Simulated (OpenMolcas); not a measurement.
# V²⁺: multiconfigurational calculation

System: V²⁺, among 6 point charges of −1 e at 2.12 Å, octahedron (Oh), whose field is part of the energies.
Method: state-averaged SS-CASPT2, IPEA shift 0.25, imaginary shift 0.1 hartree, closed shells 3s 3p correlated, active space 3 electrons in the shell 3d, basis ANO-RCC-VDZP, DKH2 scalar Hamiltonian, spin-orbit coupling by RASSI with atomic mean-field integrals (OpenMolcas).

### Input
```
&GATEWAY
Coord
1

V 0.0 0.0 0.0
Basis=ANO-RCC-VDZP
Group=XYZ
NoMove
AngMom=0.0 0.0 0.0
AMFI
XField
3 Angstrom 0
2.120000 0.000000 0.000000 -1.000000
0.000000 2.120000 0.000000 -1.000000
0.000000 0.000000 2.120000 -1.000000
&SEWARD
&RASSCF
FileOrb=start.orb
Symmetry=1
Spin=4
nActEl=3 0 0
Inactive=3 6
Ras2=5 0
CIRoot=10 10 1
SDav=10
CIMx=300
Iter=120 100
PrWF=0.3
OrbListing=Nothing
MaxOrb=0
>>> COPY $Project.JobIph JOB001
&RASSCF
FileOrb=start.orb
Symmetry=1
Spin=2
nActEl=3 0 0
Inactive=3 6
Ras2=5 0
CIRoot=40 40 1
SDav=40
CIMx=300
Iter=120 100
PrWF=0.3
OrbListing=Nothing
MaxOrb=0
>>> COPY $Project.JobIph JOB002
&RASSI
NrOfJobIphs=2 10 40
1 2 3 4 5 6 7 8 9 10
1 2 3 4 5 6 7 8 9 10 11 12 13 14 15 16 17 18 19 20 21 22 23 24 25 26 27
28 29 30 31 32 33 34 35 36 37 38 39 40
IphNames
JOB001
JOB002
EJob
SpinOrbit
DIPRint=1.0
SOCoupling=1000.0
Subsets=2
Property=9
'ANGMOM' 1 'ANGMOM' 2 'ANGMOM' 3 'MLTPL  1' 1 'MLTPL  1' 2 'MLTPL  1' 3
'AMFI' 1 'AMFI' 2 'AMFI' 3
SOProperty=3
'ANGMOM' 1 'ANGMOM' 2 'ANGMOM' 3
>>> COPY JOB001 $Project.JobIph
&CASPT2
Multistate=10 1 2 3 4 5 6 7 8 9 10
NoMult
Frozen=2 3
IPEA=0.25
Imaginary=0.1
MaxIter=60
WThr=0.0 0.3 0.05
PrWF=0.5
NoMix
>>> COPY JOB002 $Project.JobIph
&CASPT2
Multistate=40 1 2 3 4 5 6 7 8 9 10 11 12 13 14 15 16 17 18 19 20 21 22
23 24 25 26 27 28 29 30 31 32 33 34 35 36 37 38 39 40
NoMult
Frozen=2 3
IPEA=0.25
Imaginary=0.1
MaxIter=60
WThr=0.0 0.3 0.05
PrWF=0.5
NoMix
```

The file start.orb holds starting orbitals from an earlier step. A driver script formed the levels outside the program, from RASSI's spin-orbit matrix and the CASPT2 energies (for multi-state variants, the effective Hamiltonian), averaged over the components of each term or state. The log and the time are those of the CASPT2 step.

Run as:
```bash
OMP_NUM_THREADS=1 MOLCAS_MEM=1689 MOLCAS_PROJECT=a pymolcas a.inp > a.log  # once for each step of the input, in one work folder
```

### Output (extracts)
```
--- CASPT2 ---
Orbital specifications:
      -----------------------

      Symmetry species                           1   2
                                                ag  au
      Frozen orbitals                            2   3
      Inactive orbitals                          1   3
      Active orbitals                            5   0
      Secondary orbitals                         7  13
      Deleted orbitals                           0   0
      Number of basis functions                 15  19
Type of calculation                        SS-CASPT2
      Fock operator                              state-specific
      IPEA shift                                 0.25
      Real shift                                 0.00
      Imaginary shift                            0.10
      The input orbitals will be transformed to quasi-canonical
Reference energy:        -950.4340162123
      E2 (Non-variational):      -0.2410986865
      Shift correction:          -0.0001378627
      E2 (Variational):          -0.2412365492
      Total energy:            -950.6752527615
      Residual norm:              0.0000008357
      Reference weight:           0.95226
      Contributions to the CASPT2 correlation energy
      Active & Virtual Only:         -0.0189025900
      One Inactive Excited:          -0.1021126225
      Two Inactive Excited:          -0.1200834740
Reference energy:        -950.4180925195
      E2 (Non-variational):      -0.2392447677
      Shift correction:          -0.0001296354
      E2 (Variational):          -0.2393744030
      Total energy:            -950.6574669225
      Residual norm:              0.0000003307
      Reference weight:           0.95321
      Contributions to the CASPT2 correlation energy
      Active & Virtual Only:         -0.0178632035
      One Inactive Excited:          -0.1019159927
      Two Inactive Excited:          -0.1194655715
::    CASPT2 Root  1     Total energy:   -950.67525276
::    CASPT2 Root  2     Total energy:   -950.65746692
::    CASPT2 Root  3     Total energy:   -950.65704546
::    CASPT2 Root  4     Total energy:   -950.65755164
::    CASPT2 Root  5     Total energy:   -950.64648276
::    CASPT2 Root  6     Total energy:   -950.64520160
::    CASPT2 Root  7     Total energy:   -950.64534351
::    CASPT2 Root  8     Total energy:   -950.60006949
::    CASPT2 Root  9     Total energy:   -950.60085546
::    CASPT2 Root 10     Total energy:   -950.60044006
--- CASPT2 ---
Orbital specifications:
      -----------------------

      Symmetry species                           1   2
                                                ag  au
      Frozen orbitals                            2   3
      Inactive orbitals                          1   3
      Active orbitals                            5   0
      Secondary orbitals                         7  13
      Deleted orbitals                           0   0
      Number of basis functions                 15  19
Type of calculation                        SS-CASPT2
      Fock operator                              state-specific
      IPEA shift                                 0.25
      Real shift                                 0.00
      Imaginary shift                            0.10
      The input orbitals will be transformed to quasi-canonical
Reference energy:        -950.3609361335
      E2 (Non-variational):      -0.2534533036
      Shift correction:          -0.0002207007
      E2 (Variational):          -0.2536740043
      Total energy:            -950.6146101378
      Residual norm:              0.0000002366
      Reference weight:           0.94491
      Contributions to the CASPT2 correlation energy
      Active & Virtual Only:         -0.0251900712
      One Inactive Excited:          -0.1058579723
      Two Inactive Excited:          -0.1224052602
Reference energy:        -950.3609361335
      E2 (Non-variational):      -0.2531677748
      Shift correction:          -0.0002182904
      E2 (Variational):          -0.2533860652
      Total energy:            -950.6143221987
      Residual norm:              0.0000007922
      Reference weight:           0.94502
      Contributions to the CASPT2 correlation energy
      Active & Virtual Only:         -0.0251840978
      One Inactive Excited:          -0.1055803050
      Two Inactive Excited:          -0.1224033719
::    CASPT2 Root  1     Total energy:   -950.61461014
::    CASPT2 Root  2     Total energy:   -950.61432220
::    CASPT2 Root  3     Total energy:   -950.61183018
::    CASPT2 Root  4     Total energy:   -950.61194568
::    CASPT2 Root  5     Total energy:   -950.61193587
::    CASPT2 Root  6     Total energy:   -950.60773949
::    CASPT2 Root  7     Total energy:   -950.60196745
::    CASPT2 Root  8     Total energy:   -950.60211371
::    CASPT2 Root  9     Total energy:   -950.60202823
::    CASPT2 Root 10     Total energy:   -950.59023671
::    CASPT2 Root 11     Total energy:   -950.59023899
::    CASPT2 Root 12     Total energy:   -950.59023893
::    CASPT2 Root 13     Total energy:   -950.58848722
::    CASPT2 Root 14     Total energy:   -950.58863091
::    CASPT2 Root 15     Total energy:   -950.58853625
::    CASPT2 Root 16     Total energy:   -950.58376680
::    CASPT2 Root 17     Total energy:   -950.58363353
::    CASPT2 Root 18     Total energy:   -950.57409116
::    CASPT2 Root 19     Total energy:   -950.57411918
::    CASPT2 Root 20     Total energy:   -950.57449570
::    CASPT2 Root 21     Total energy:   -950.56557802
::    CASPT2 Root 22     Total energy:   -950.56553904
::    CASPT2 Root 23     Total energy:   -950.56562510
::    CASPT2 Root 24     Total energy:   -950.56311463
::    CASPT2 Root 25     Total energy:   -950.56428711
::    CASPT2 Root 26     Total energy:   -950.56428782
::    CASPT2 Root 27     Total energy:   -950.54667961
::    CASPT2 Root 28     Total energy:   -950.54667809
::    CASPT2 Root 29     Total energy:   -950.53097766
::    CASPT2 Root 30     Total energy:   -950.52907838
```

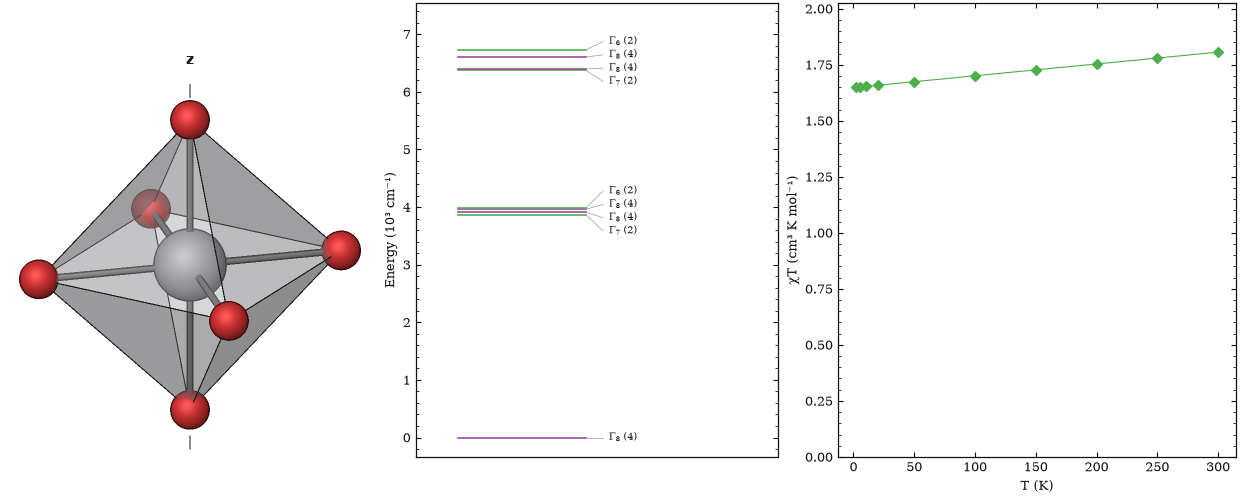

V²⁺ (3d³) among 6 point charges of −1 e at 2.12 Å, arranged as: octahedron (Oh), with its levels and susceptibility. Labels give the representation in O, Td, D4 or D3 as the site allows (double group for half-integer spin) where it could be assigned and, in brackets, the degeneracy; spin-free states, where drawn, share the zero of the spin-orbit levels. Powder susceptibility by Van Vleck's formula. The ground level is Γ₈, 4-fold degenerate, 100 % from states of spin multiplicity 4. The next level lies at 3,870 cm⁻¹ (Γ₇). χT is 1.65 cm³ K mol⁻¹ at 2 K and 1.81 at 300 K, an effective moment of 3.80 μB.

### Results in brief

- outcome: converged; degenerate states are split by up to 281 cm⁻¹
- energy of the lowest spin-free term: −950.67525 hartree
- energy of the lowest spin-orbit level: −950.67534 hartree
- CASPT2 correlation energy: −0.2412 hartree
- largest spread among components of a term: 281.2 cm⁻¹
- lowest reference weight: 0.933
- hardware: 1 thread of Intel Xeon (Sapphire Rapids), 256 GiB of memory available, shared host
- wall time: 3.7 s

### Notes

The components of ⁴T1, which symmetry makes degenerate, are split by 281 cm⁻¹ in CASPT2, and those of 7 more by over 50 cm⁻¹. This is an artefact; the levels of such states rest on averages and are uncertain by about as much. To bear in mind: point charges lack covalency, field too small at true ligand charges.
